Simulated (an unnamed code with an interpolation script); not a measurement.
# What G₀W₀ does to the density of states of BaTiO₃

BaTiO₃ in the trigonal space group R3m; a = 5.655 Å and c = 6.955 Å. LDA levels and G₀W₀ quasiparticle levels, both computed with an electronic-structure code and interpolated to a dense mesh through Wannier functions; each level is drawn as a Gaussian (σ = 0.21 eV), and only the bands next to the gap are shown, the empty ones as far up as the interpolation can be trusted.

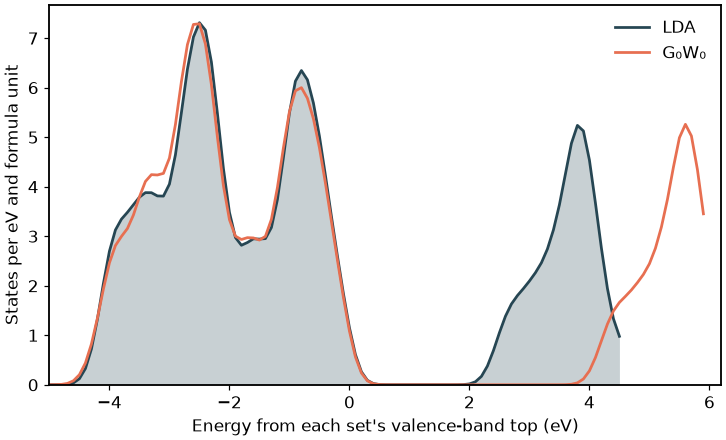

The quasiparticle correction widens the gap from 2.35 to 4.09 eV. The filled bands in the plot are 4.35 eV wide in LDA and 4.48 eV in G₀W₀. Basis and mesh are finite, so the G₀W₀ gap isn't fully converged. It also depends on the LDA levels that it starts from.

Measured cost of this study's runs, whether or not they are used above (LDA, BaTiO3, 5 atoms, k-mesh 4×4×4, cutoff 420 eV), all on 1 × NVIDIA H100 80GB HBM3 (shared by up to 6 runs) with 3 threads of AMD EPYC 7R13 (Zen 3), shared host:

| run | empty bands | screening cutoff | frequencies | wall time |
| --- | --- | --- | --- | --- |
| SCF and Wannier overlaps | – | – | – | 16 s |
| G0W0 | 267 | 150 eV | contour deformation | 21 s |
